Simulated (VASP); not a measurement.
# Bands of ZrGeS along high-symmetry lines

ZrGeS in the tetragonal space group P4/nmm; a = 3.674 Å and c = 8.125 Å. The bands below were computed with r²SCAN in VASP (8 × 8 × 4 k-points). Zero is the Fermi level.

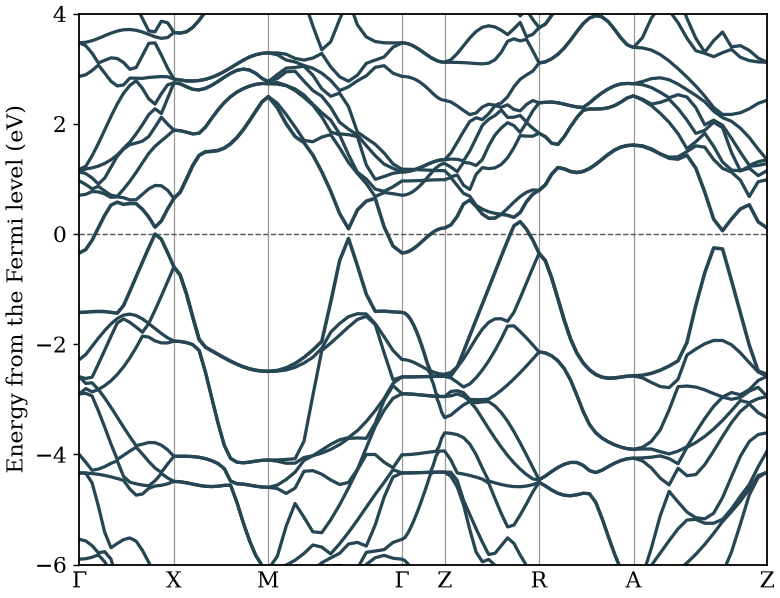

Two bands cross the Fermi level on these lines, so there is no gap. The lowest of them runs from −2.62 eV between A and R (about 27 % of the way from A) to 0.23 eV between R and Z (about 20 % of the way from R). Another, higher up, runs from −0.34 eV at Γ to 2.49 eV at M. Spin–orbit coupling isn't included.

Measured cost: 3.2 min on 4 MPI ranks of Intel Xeon Platinum 8488C (Sapphire Rapids), shared host (VASP, SCF and bands, r2SCAN, ZrGeS, 6 atoms, k-mesh 8×8×4, cutoff 410 eV).
